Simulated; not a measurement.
# SiS (singlet): one geometry, many settings at distance Si1–S2 = 1.764 Å

Aim: run SiS (singlet) at one geometry under a spread of methods and options, and see what each costs and gives.

Method: the settings change from run to run; program: unnamed code, Gaussian basis.

19 further runs of the same task are left out: 2 for a known fault of the program, 14 that didn't finish, 3 set aside as unsound or not needed.

## 1. What is computed

The geometry derives from a PBE0/def2-TZVP stationary point (not a proven minimum). One bond is set to the value named and the two fragments are kept rigid.

2 atoms, charge 0, spin multiplicity 1.

Atoms are counted from 1 here; the program's logs count them from 0.

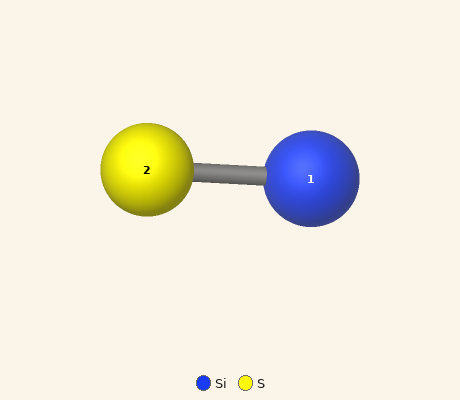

The structure; silicon blue, sulfur yellow; atoms are numbered from 1 in the order of the file.

## 2. CCSDT(Q) on RHF/STO-3G

in.yaml

```yaml
crystal:
  periodic: [false, false, false]
  atoms:
    - {symbol: Si, position_ang: [0.000000, 0.000000, 0.000000]}
    - {symbol: S, position_ang: [0.000000, 0.000000, 1.764000]}
basis:
  gaussian: {orbitals: STO-3G}
magnetization: {spin_polarized: false}
correlation: {method: ccsdt_q, electrons: outside_noble_gas}
```

The run is started by

```
$ dft run in.yaml --threads 1 --pin off --events-out ev --progress --plain --max-ram 2393MiB
```

Standard output:

```text
Functional definition: HF
  name "HF"
  cite "Fock, Z. Phys. 61, 126 (1930) doi:10.1007/BF01340294"
  parent pbe
  exchange = exact_x
  correlation = 0
298 factors; integrals over basis functions are off by at most 2.5e-8 eV
mean field evaluation 1: about -18467.6596 eV, gradient 1.9e1 eV
mean field evaluation 2: about -18467.6652 eV, gradient 1.9e1 eV
mean field evaluation 4: about -18469.3424 eV, gradient 4.2e-1 eV
mean field evaluation 8: about -18469.3426 eV, gradient 1.5e-6 eV
mean field -18469.34257471 eV, -678.7358206504 hartree, gradient 3.4e-6 eV, S^2 0.000000; 0 other end points of the search recorded, 0 dependent functions left out
10 core orbitals not correlated: weight in the atoms' cores, before any rotation towards them, 1.000 or more for the frozen orbitals, at most 0.000 for the correlated occupied ones
reference -18469.34257471 eV, -678.7358206504 hartree; 5, 5 occupied and 3, 3 virtual orbitals, 298 factors
second order -2.21333969 eV of doubles, -0.00000000 eV of singles
cycle   1  -2.11142073 eV  change    1.0e-1 eV  update   1.3e-1
cycle   2  -2.39101644 eV  change   -2.8e-1 eV  update   7.7e-2
cycle   3  -2.52665621 eV  change   -1.4e-1 eV  update   1.8e-2
cycle   4  -2.51638307 eV  change    1.0e-2 eV  update   4.2e-3
cycle   5  -2.51756455 eV  change   -1.2e-3 eV  update   8.7e-4
cycle   6  -2.51764846 eV  change   -8.4e-5 eV  update   3.0e-4
cycle   7  -2.51742075 eV  change    2.3e-4 eV  update   8.0e-5
cycle   8  -2.51752961 eV  change   -1.1e-4 eV  update   3.0e-5
cycle   9  -2.51749907 eV  change    3.1e-5 eV  update   1.0e-5
cycle  10  -2.51749444 eV  change    4.6e-6 eV  update   1.3e-6
cycle  11  -2.51749462 eV  change   -1.9e-7 eV  update   3.3e-7
perturbative correction 0.01338412 eV, 0.0004918574 hartree
Total energy: -18471.84668521 eV, -678.8278450140 hartree
```

Wall time 0.33 s (1 thread of Arm Neoverse V1, shared host).

From the report: correlation -2.5041 eV; T1 0.022; largest double amplitude 0.12.

## 3. CCSDT on RHF/cc-pVDZ

Edit in.yaml of step 2 so:

```diff
@@ -6,4 +6,5 @@
 basis:
-  gaussian: {orbitals: STO-3G}
+  gaussian: {orbitals: cc-pVDZ}
 magnetization: {spin_polarized: false}
-correlation: {method: ccsdt_q, electrons: outside_noble_gas}
+correlation: {method: ccsdt, electrons: valence}
+accuracy: high
```

The command is unchanged.

Standard output:

```text
Functional definition: HF
  name "HF"
  cite "Fock, Z. Phys. 61, 126 (1930) doi:10.1007/BF01340294"
  parent pbe
  exchange = exact_x
  correlation = 0
699 factors; integrals over basis functions are off by at most 3.1e-9 eV
mean field evaluation 1: about -18678.7221 eV, gradient 1.4e1 eV
mean field evaluation 2: about -18678.7383 eV, gradient 1.4e1 eV
mean field evaluation 4: about -18679.4636 eV, gradient 1.0e0 eV
mean field evaluation 8: about -18679.4702 eV, gradient 3.3e-4 eV
mean field evaluation 16: about -18679.4501 eV, gradient 1.2e-1 eV
mean field -18679.47023842 eV, -686.4578698623 hartree, gradient 3.0e-8 eV, S^2 0.000000; 0 other end points of the search recorded, 0 dependent functions left out
10 core orbitals not correlated: weight in the atoms' cores, before any rotation towards them, 1.000 or more for the frozen orbitals, at most 0.000 for the correlated occupied ones
reference -18679.47023842 eV, -686.4578698623 hartree; 5, 5 occupied and 21, 21 virtual orbitals, 699 factors
second order -5.34997536 eV of doubles, -0.00000000 eV of singles
cycle   1  -5.72661067 eV  change   -3.8e-1 eV  update   9.2e-2
cycle   2  -6.05755980 eV  change   -3.3e-1 eV  update   4.4e-2
cycle   3  -6.25372316 eV  change   -2.0e-1 eV  update   2.5e-2
cycle   4  -6.22613375 eV  change    2.8e-2 eV  update   6.4e-3
cycle   5  -6.22799550 eV  change   -1.9e-3 eV  update   3.0e-3
cycle   6  -6.23027417 eV  change   -2.3e-3 eV  update   7.2e-4
cycle   7  -6.23007284 eV  change    2.0e-4 eV  update   2.6e-4
cycle   8  -6.22997197 eV  change    1.0e-4 eV  update   9.0e-5
cycle   9  -6.23003183 eV  change   -6.0e-5 eV  update   3.3e-5
cycle  10  -6.23003029 eV  change    1.5e-6 eV  update   1.1e-5
cycle  11  -6.23003219 eV  change   -1.9e-6 eV  update   4.5e-6
cycle  12  -6.23003332 eV  change   -1.1e-6 eV  update   1.3e-6
cycle  13  -6.23003311 eV  change    2.2e-7 eV  update   5.3e-7
cycle  14  -6.23003343 eV  change   -3.3e-7 eV  update   1.9e-7
cycle  15  -6.23003358 eV  change   -1.4e-7 eV  update   6.6e-8
cycle  16  -6.23003358 eV  change   -2.5e-9 eV  update   3.3e-8
cycle  17  -6.23003361 eV  change   -2.6e-8 eV  update   2.9e-8
cycle  18  -6.23003360 eV  change    7.2e-9 eV  update   9.5e-9
cycle  19  -6.23003360 eV  change  -6.8e-10 eV  update   3.9e-9
cycle  20  -6.23003360 eV  change  -2.1e-10 eV  update   1.2e-9
Total energy: -18685.70027202 eV, -686.6868193742 hartree
```

It took 1.7 s on 1 thread of Arm Neoverse V1, shared host.

From the report: correlation -6.2300 eV; T1 0.019; largest double amplitude 0.08.

## 4. CCSDT/6-31G

in.yaml

```yaml
crystal:
  periodic: [false, false, false]
  atoms:
    - {symbol: Si, position_ang: [0.000000, 0.000000, 0.000000]}
    - {symbol: S, position_ang: [0.000000, 0.000000, 1.764000]}
basis:
  gaussian: {orbitals: 6-31G}
magnetization: {spin_polarized: false}
hamiltonian: {xc: {name: r2SCAN}}
correlation: {method: ccsdt, electrons: outside_noble_gas}
output: {forces: true}
```

Same command.

Standard output:

```text
Functional definition: r2SCAN
  name "r2SCAN"
  cite "Furness, Kaplan, Ning, Perdew & Sun, J. Phys. Chem. Lett. 11, 8208 (2020) doi:10.1021/acs.jpclett.0c02405"
  cite "Furness, Kaplan, Ning, Perdew & Sun, J. Phys. Chem. Lett. 11, 9248 (2020) doi:10.1021/acs.jpclett.0c03077"
  parent r2scan
  parameter k0 = 0.174
  parameter k1 = 0.065
  parameter a1 = 4.9479
  exchange = r2scan_x(k0 = k0, k1 = k1, a1 = a1)
  correlation = r2scan_c
497 factors; integrals over basis functions are off by at most 3.7e-8 eV
mean field evaluation 1: about -18706.9864 eV, gradient 1.9e1 eV
mean field evaluation 2: about -18706.9847 eV, gradient 1.9e1 eV
mean field evaluation 4: about -18708.1828 eV, gradient 2.4e0 eV
mean field evaluation 8: about -18708.2092 eV, gradient 2.2e-2 eV
mean field -18708.20922399 eV, -687.5140081022 hartree, gradient 8.1e-6 eV, S^2 0.000000; 0 other end points of the search recorded, 0 dependent functions left out
10 core orbitals not correlated: weight in the atoms' cores, before any rotation towards them, 1.000 or more for the frozen orbitals, at most 0.000 for the correlated occupied ones
reference -18675.99411425 eV, -686.3301246553 hartree; 5, 5 occupied and 11, 11 virtual orbitals, 497 factors
second order -2.86604386 eV of doubles, -0.15426688 eV of singles
cycle   1  -2.87323154 eV  change    1.3e-1 eV  update   1.1e-1
cycle   2  -3.10366181 eV  change   -2.3e-1 eV  update   6.4e-2
cycle   3  -3.22916500 eV  change   -1.3e-1 eV  update   1.5e-2
cycle   4  -3.22150678 eV  change    7.7e-3 eV  update   4.5e-3
cycle   5  -3.21976512 eV  change    1.7e-3 eV  update   1.6e-3
cycle   6  -3.22069364 eV  change   -9.3e-4 eV  update   5.5e-4
cycle   7  -3.22083966 eV  change   -1.5e-4 eV  update   1.8e-4
cycle   8  -3.22071855 eV  change    1.2e-4 eV  update   6.1e-5
cycle   9  -3.22070032 eV  change    1.8e-5 eV  update   2.0e-5
cycle  10  -3.22070643 eV  change   -6.1e-6 eV  update   6.5e-6
cycle  11  -3.22070768 eV  change   -1.2e-6 eV  update   2.2e-6
cycle  12  -3.22070874 eV  change   -1.1e-6 eV  update   6.3e-7
the calculation of the forces begins
mean field evaluation 16: about -18675.9941 eV, gradient 1.1e1 eV
Total energy: -18679.21482299 eV, -686.4484835184 hartree
Atom 0 at     0.000000     0.000000     0.000000 Å, force    -0.000000     0.000000   -12.914650 eV/Å
Atom 1 at     0.000000     0.000000     1.764000 Å, force    -0.000000    -0.000000    12.914650 eV/Å
Dipole moment:     0.000000    -0.000000    -0.260913 e Å
```

Wall time 2.9 s (1 thread of Arm Neoverse V1, shared host).

From the report: correlation -3.2207 eV; T1 0.013; largest double amplitude 0.09. The orbitals are Kohn-Sham ones, so correlation energy and T1 don't compare with those on Hartree-Fock orbitals.

## 5. NEVPT4(SD)(4,7)/cc-pVDZ

in.yaml

```yaml
crystal:
  periodic: [false, false, false]
  atoms:
    - {symbol: Si, position_ang: [0.000000, 0.000000, 0.000000]}
    - {symbol: S, position_ang: [0.000000, 0.000000, 1.764000]}
basis:
  gaussian: {orbitals: cc-pVDZ}
hamiltonian: {pseudopotentials: {relativity: scalar}}
correlation: {method: fic_nevpt4_sd, electrons: outside_noble_gas, active_space: {window: {electrons: 4, orbitals: 7}, states: [{multiplicity: 1, weights: [1, 1]}], root: 1}}
```

Same command.

Standard output:

```text
Functional definition: HF
  name "HF"
  cite "Fock, Z. Phys. 61, 126 (1930) doi:10.1007/BF01340294"
  parent pbe
  exchange = exact_x
  correlation = 0
673 factors; integrals over basis functions are off by at most 1.4e-7 eV
mean field evaluation 1: about -18719.6524 eV, gradient 1.4e1 eV
mean field evaluation 2: about -18719.6597 eV, gradient 1.4e1 eV
mean field evaluation 4: about -18720.3855 eV, gradient 1.0e0 eV
mean field evaluation 8: about -18720.3922 eV, gradient 3.3e-4 eV
mean field -18720.39215370 eV, -687.9617225109 hartree, gradient 2.6e-6 eV, S^2 0.000000; 0 other end points of the search recorded, 0 dependent functions left out
reference -18720.39215370 eV, -687.9617225109 hartree; 15, 15 occupied and 21, 21 virtual orbitals, 673 factors
state -18721.50371166 eV, -688.0025715124 hartree
state -18716.32758462 eV, -687.8123523522 hartree
state -18721.50371166 eV, -688.0025715124 hartree; corrected -18726.53224025 eV, -688.1873665298 hartree
state -18716.32758462 eV, -687.8123523522 hartree; corrected -18721.15182706 eV, -687.9896399920 hartree
Total energy: -18721.15182706 eV, -687.9896399920 hartree
Relativity: scalar
```

It took 8 s on 1 thread of Arm Neoverse V1, shared host.

From the report: 441 determinants; active occupations (of the averaged states) 1.92, 1.47, 0.51, 0.07, 0.02, 0.01, 0.01.

## 6. NEVPT4(SD)(8,7)/cc-pVDZ

in.yaml

```yaml
crystal:
  periodic: [false, false, false]
  atoms:
    - {symbol: Si, position_ang: [0.000000, 0.000000, 0.000000]}
    - {symbol: S, position_ang: [0.000000, 0.000000, 1.764000]}
basis:
  gaussian: {orbitals: cc-pVDZ}
correlation: {method: fic_nevpt4_sd, electrons: outside_noble_gas, active_space: {window: {electrons: 8, orbitals: 7}}}
accuracy: high
scf: {lower_state_search: light}
```

Launched as before.

Standard output:

```text
Functional definition: HF
  name "HF"
  cite "Fock, Z. Phys. 61, 126 (1930) doi:10.1007/BF01340294"
  parent pbe
  exchange = exact_x
  correlation = 0
699 factors; integrals over basis functions are off by at most 3.1e-9 eV
mean field evaluation 1: about -18678.7221 eV, gradient 1.4e1 eV
mean field evaluation 2: about -18678.7383 eV, gradient 1.4e1 eV
mean field evaluation 4: about -18679.4636 eV, gradient 1.0e0 eV
mean field evaluation 8: about -18679.4702 eV, gradient 3.3e-4 eV
mean field -18679.47023842 eV, -686.4578698623 hartree, gradient 3.0e-8 eV, S^2 0.000000; 0 other end points of the search recorded, 0 dependent functions left out
reference -18679.47023842 eV, -686.4578698623 hartree; 15, 15 occupied and 21, 21 virtual orbitals, 699 factors
state -18681.13877196 eV, -686.5191873387 hartree
state -18681.13877196 eV, -686.5191873387 hartree; corrected -18685.49513112 eV, -686.6792805851 hartree
Total energy: -18685.49513112 eV, -686.6792805851 hartree
```

Run time: 6 s. Hardware: 1 thread of Arm Neoverse V1, shared host.

From the report: 321 determinants; active occupations 2.00, 1.97, 1.97, 1.97, 0.04, 0.04, 0.02.

## 7. CCSD on UHF/cc-pVDZ

in.yaml

```yaml
crystal:
  periodic: [false, false, false]
  atoms:
    - {symbol: Si, position_ang: [0.000000, 0.000000, 0.000000]}
    - {symbol: S, position_ang: [0.000000, 0.000000, 1.764000]}
basis:
  gaussian: {orbitals: cc-pVDZ}
magnetization: {spin_polarized: true, initial_magnetization: 0}
correlation: {method: ccsd, electrons: outside_noble_gas}
```

Launched as before.

Standard output:

```text
Functional definition: HF
  name "HF"
  cite "Fock, Z. Phys. 61, 126 (1930) doi:10.1007/BF01340294"
  parent pbe
  exchange = exact_x
  correlation = 0
377 factors; integrals over basis functions are off by at most 9.8e-4 eV
mean field evaluation 1: about -18678.4384 eV, gradient 9.7e0 eV
mean field evaluation 2: about -18678.6934 eV, gradient 1.0e1 eV
mean field evaluation 4: about -18679.4577 eV, gradient 7.4e-1 eV
mean field evaluation 8: about -18679.4702 eV, gradient 4.0e-3 eV
mean field evaluation 16: about -18679.4374 eV, gradient 1.9e0 eV
mean field evaluation 32: about -18677.8972 eV, gradient 5.9e0 eV
mean field -18679.47016953 eV, -686.4578673305 hartree, gradient 3.7e-6 eV, S^2 0.000000; 4 other end points of the search recorded, 0 dependent functions left out
10 core orbitals not correlated: weight in the atoms' cores, before any rotation towards them, 1.000 or more for the frozen orbitals, at most 0.000 for the correlated occupied ones
reference -18679.47016953 eV, -686.4578673305 hartree; 5, 5 occupied and 21, 21 virtual orbitals, 377 factors
second order -5.34995777 eV of doubles, -0.00000000 eV of singles
cycle   1  -5.72659514 eV  change   -3.8e-1 eV  update   7.7e-2
cycle   2  -5.92518040 eV  change   -2.0e-1 eV  update   2.6e-2
cycle   3  -5.97133214 eV  change   -4.6e-2 eV  update   1.3e-2
cycle   4  -5.96860314 eV  change    2.7e-3 eV  update   3.0e-3
cycle   5  -5.96861015 eV  change   -7.0e-6 eV  update   9.8e-4
cycle   6  -5.96842773 eV  change    1.8e-4 eV  update   2.5e-4
cycle   7  -5.96843515 eV  change   -7.4e-6 eV  update   6.0e-5
cycle   8  -5.96844201 eV  change   -6.9e-6 eV  update   1.4e-5
cycle   9  -5.96843893 eV  change    3.1e-6 eV  update   3.3e-6
Total energy: -18685.43860845 eV, -686.6772034155 hartree
```

It took 0.63 s on 1 thread of Arm Neoverse V1, shared host.

From the report: ⟨S²⟩ of the determinant 0.000 (pure singlet: 0.00); correlation -5.9684 eV; T1 0.018; largest double amplitude 0.07.

## 8. MP2 on UHF/cc-pVDZ

Edit in.yaml of step 7 so:

```diff
@@ -8,2 +8,4 @@
 magnetization: {spin_polarized: true, initial_magnetization: 0}
-correlation: {method: ccsd, electrons: outside_noble_gas}
+correlation: {method: mp2, electrons: valence}
+scf: {lower_state_search: light}
+output: {forces: true}
```

The command is unchanged.

Standard output:

```text
Functional definition: HF
  name "HF"
  cite "Fock, Z. Phys. 61, 126 (1930) doi:10.1007/BF01340294"
  parent pbe
  exchange = exact_x
  correlation = 0
377 factors; integrals over basis functions are off by at most 9.8e-4 eV
mean field evaluation 1: about -18678.4384 eV, gradient 9.7e0 eV
mean field evaluation 2: about -18678.6934 eV, gradient 1.0e1 eV
mean field evaluation 4: about -18679.4577 eV, gradient 7.4e-1 eV
mean field evaluation 8: about -18679.4702 eV, gradient 4.0e-3 eV
mean field evaluation 16: about -18679.4692 eV, gradient 1.6e-1 eV
mean field -18679.47016953 eV, -686.4578673305 hartree, gradient 3.7e-6 eV, S^2 0.000000; 4 other end points of the search recorded, 0 dependent functions left out
10 core orbitals not correlated: weight in the atoms' cores, before any rotation towards them, 1.000 or more for the frozen orbitals, at most 0.000 for the correlated occupied ones
reference -18679.47016953 eV, -686.4578673305 hartree; 5, 5 occupied and 21, 21 virtual orbitals, 377 factors
second order -5.34995777 eV of doubles, -0.00000000 eV of singles
the calculation of the forces begins
Total energy: -18684.82012730 eV, -686.6544746522 hartree
Atom 0 at     0.000000     0.000000     0.000000 Å, force     0.000000     0.000000    -9.594363 eV/Å
Atom 1 at     0.000000     0.000000     1.764000 Å, force    -0.000000     0.000000     9.594363 eV/Å
Dipole moment:     0.000000    -0.000000    -0.172009 e Å
```

Wall time 0.6 s (1 thread of Arm Neoverse V1, shared host).

From the report: ⟨S²⟩ of the determinant 0.000 (pure singlet: 0.00).

## 9. BCCD(T) on UHF/6-31G*

in.yaml

```yaml
crystal:
  periodic: [false, false, false]
  atoms:
    - {symbol: Si, position_ang: [0.000000, 0.000000, 0.000000]}
    - {symbol: S, position_ang: [0.000000, 0.000000, 1.764000]}
basis:
  gaussian: {orbitals: "6-31G*"}
magnetization: {spin_polarized: true, initial_magnetization: 0}
correlation: {method: bccd_t, electrons: all}
output: {forces: true}
```

Launched as before.

Standard output:

```text
Functional definition: HF
  name "HF"
  cite "Fock, Z. Phys. 61, 126 (1930) doi:10.1007/BF01340294"
  parent pbe
  exchange = exact_x
  correlation = 0
333 factors; integrals over basis functions are off by at most 1.4e-3 eV
mean field evaluation 1: about -18677.6974 eV, gradient 1.0e1 eV
mean field evaluation 2: about -18677.7352 eV, gradient 1.0e1 eV
mean field evaluation 4: about -18678.4787 eV, gradient 7.6e-1 eV
mean field evaluation 8: about -18678.4861 eV, gradient 7.1e-4 eV
mean field evaluation 16: about -18678.4861 eV, gradient 3.6e-2 eV
mean field -18678.48614448 eV, -686.4217050771 hartree, gradient 8.0e-6 eV, S^2 0.000000; 0 other end points of the search recorded, 0 dependent functions left out
reference -18678.48614448 eV, -686.4217050771 hartree; 15, 15 occupied and 23, 23 virtual orbitals, 333 factors
second order -5.72266055 eV of doubles, -0.00000000 eV of singles
cycle   1  -6.05442182 eV  change   -3.3e-1 eV  update   7.9e-2
cycle   2  -6.22902379 eV  change   -1.7e-1 eV  update   2.6e-2
cycle   3  -6.27850454 eV  change   -4.9e-2 eV  update   1.6e-2
cycle   4  -6.27433627 eV  change    4.2e-3 eV  update   3.6e-3
cycle   5  -6.27262853 eV  change    1.7e-3 eV  update   1.3e-3
cycle   6  -6.27252836 eV  change    1.0e-4 eV  update   3.4e-4
cycle   7  -6.27240987 eV  change    1.2e-4 eV  update   7.8e-5
cycle   8  -6.27241977 eV  change   -9.9e-6 eV  update   1.9e-5
cycle   9  -6.27241940 eV  change    3.6e-7 eV  update   5.4e-6
cycle  10  -6.27241646 eV  change    2.9e-6 eV  update   1.3e-6
cycle  11  -6.27241681 eV  change   -3.5e-7 eV  update   3.4e-7
perturbative correction -0.27745526 eV, -0.0101962926 hartree
the calculation of the forces begins
Total energy: -18685.03601655 eV, -686.6624084359 hartree
Atom 0 at     0.000000     0.000000     0.000000 Å, force    -0.000000     0.000000    -8.720887 eV/Å
Atom 1 at     0.000000     0.000000     1.764000 Å, force    -0.000000     0.000000     8.720887 eV/Å
Dipole moment:     0.000000     0.000000    -0.204910 e Å
```

Run time: 12 s. Hardware: 1 thread of Arm Neoverse V1, shared host.

From the report: ⟨S²⟩ of the determinant 0.000 (pure singlet: 0.00); correlation -6.5499 eV; largest double amplitude 0.07.

## 10. NEVPT2(10,7)/def2-SVP

in.yaml

```yaml
crystal:
  periodic: [false, false, false]
  atoms:
    - {symbol: Si, position_ang: [0.000000, 0.000000, 0.000000]}
    - {symbol: S, position_ang: [0.000000, 0.000000, 1.764000]}
basis:
  gaussian: {orbitals: def2-SVP}
correlation: {method: sc_nevpt2, electrons: all, active_space: {window: {electrons: 10, orbitals: 7}, states: [{multiplicity: 1, weights: [1, 1]}], root: 0}}
```

Same command.

Standard output:

```text
Functional definition: HF
  name "HF"
  cite "Fock, Z. Phys. 61, 126 (1930) doi:10.1007/BF01340294"
  parent pbe
  exchange = exact_x
  correlation = 0
521 factors; integrals over basis functions are off by at most 2.0e-7 eV
mean field evaluation 1: about -18672.8180 eV, gradient 1.3e1 eV
mean field evaluation 2: about -18672.8191 eV, gradient 1.3e1 eV
mean field evaluation 4: about -18673.4864 eV, gradient 9.9e-1 eV
mean field evaluation 8: about -18673.4922 eV, gradient 9.0e-5 eV
mean field -18673.49219429 eV, -686.2381807927 hartree, gradient 1.3e-6 eV, S^2 0.000000; 0 other end points of the search recorded, 0 dependent functions left out
reference -18673.49219429 eV, -686.2381807927 hartree; 15, 15 occupied and 21, 21 virtual orbitals, 521 factors
state -18674.38860032 eV, -686.2711231064 hartree
state -18669.16313685 eV, -686.0790908661 hartree
state -18674.38860032 eV, -686.2711231064 hartree; corrected -18678.97275002 eV, -686.4395875006 hartree
state -18669.16313685 eV, -686.0790908661 hartree; corrected -18673.59068534 eV, -686.2418002718 hartree
Total energy: -18678.97275002 eV, -686.4395875006 hartree
```

It took 1.7 s on 1 thread of Arm Neoverse V1, shared host.

From the report: 441 determinants; active occupations (of the averaged states) 2.00, 1.99, 1.96, 1.94, 1.50, 0.53, 0.07.

## 11. The runs in one table

Where basis and cores are those of an earlier RCCSDTQ/cc-pVDZ run (-18685.7200 eV), and the state is the same kind, the miss against it is given.

| level | correlated | functions | energy (eV) | from RCCSDTQ (meV) | time |
| --- | --- | --- | --- | --- | --- |
| CCSDT(Q) on RHF/STO-3G | outside noble gas | 18 | -18471.8467 |  | 0.33 s |
| CCSDT on RHF/cc-pVDZ | valence | 36 | -18685.7003 | 19.8 | 1.7 s |
| CCSDT/6-31G (on r2SCAN orbitals) | outside noble gas | 26 | -18679.2148 |  | 2.9 s |
| NEVPT4(SD)(4,7)/cc-pVDZ (excited root 1 of an average, relativity set) | outside noble gas | 36 | -18721.1518 |  | 8 s |
| NEVPT4(SD)(8,7)/cc-pVDZ | outside noble gas | 36 | -18685.4951 | 224.9 | 6 s |
| CCSD on UHF/cc-pVDZ | outside noble gas | 36 | -18685.4386 | 281.4 | 0.63 s |
| MP2 on UHF/cc-pVDZ | valence | 36 | -18684.8201 | 899.9 | 0.6 s |
| BCCD(T) on UHF/6-31G* | all | 38 | -18685.0360 |  | 12 s |
| NEVPT2(10,7)/def2-SVP (lowest root of an average) | all | 36 | -18678.9728 |  | 1.7 s |

## 12. Outcome

```
quantity                           value
    runs                               9
quickest  CCSDT(Q) on RHF/STO-3G, 0.33 s
 slowest     BCCD(T) on UHF/6-31G*, 12 s
```

What this shows: Total energies in different bases, with other cores or another treatment of relativity can't be set against each other. BCCD(T) on UHF/6-31G* took 36 times as long as CCSDT(Q) on RHF/STO-3G; the jobs differ in more than the method. Among the correlated runs with a miss given, it spans +20 to +900 meV.
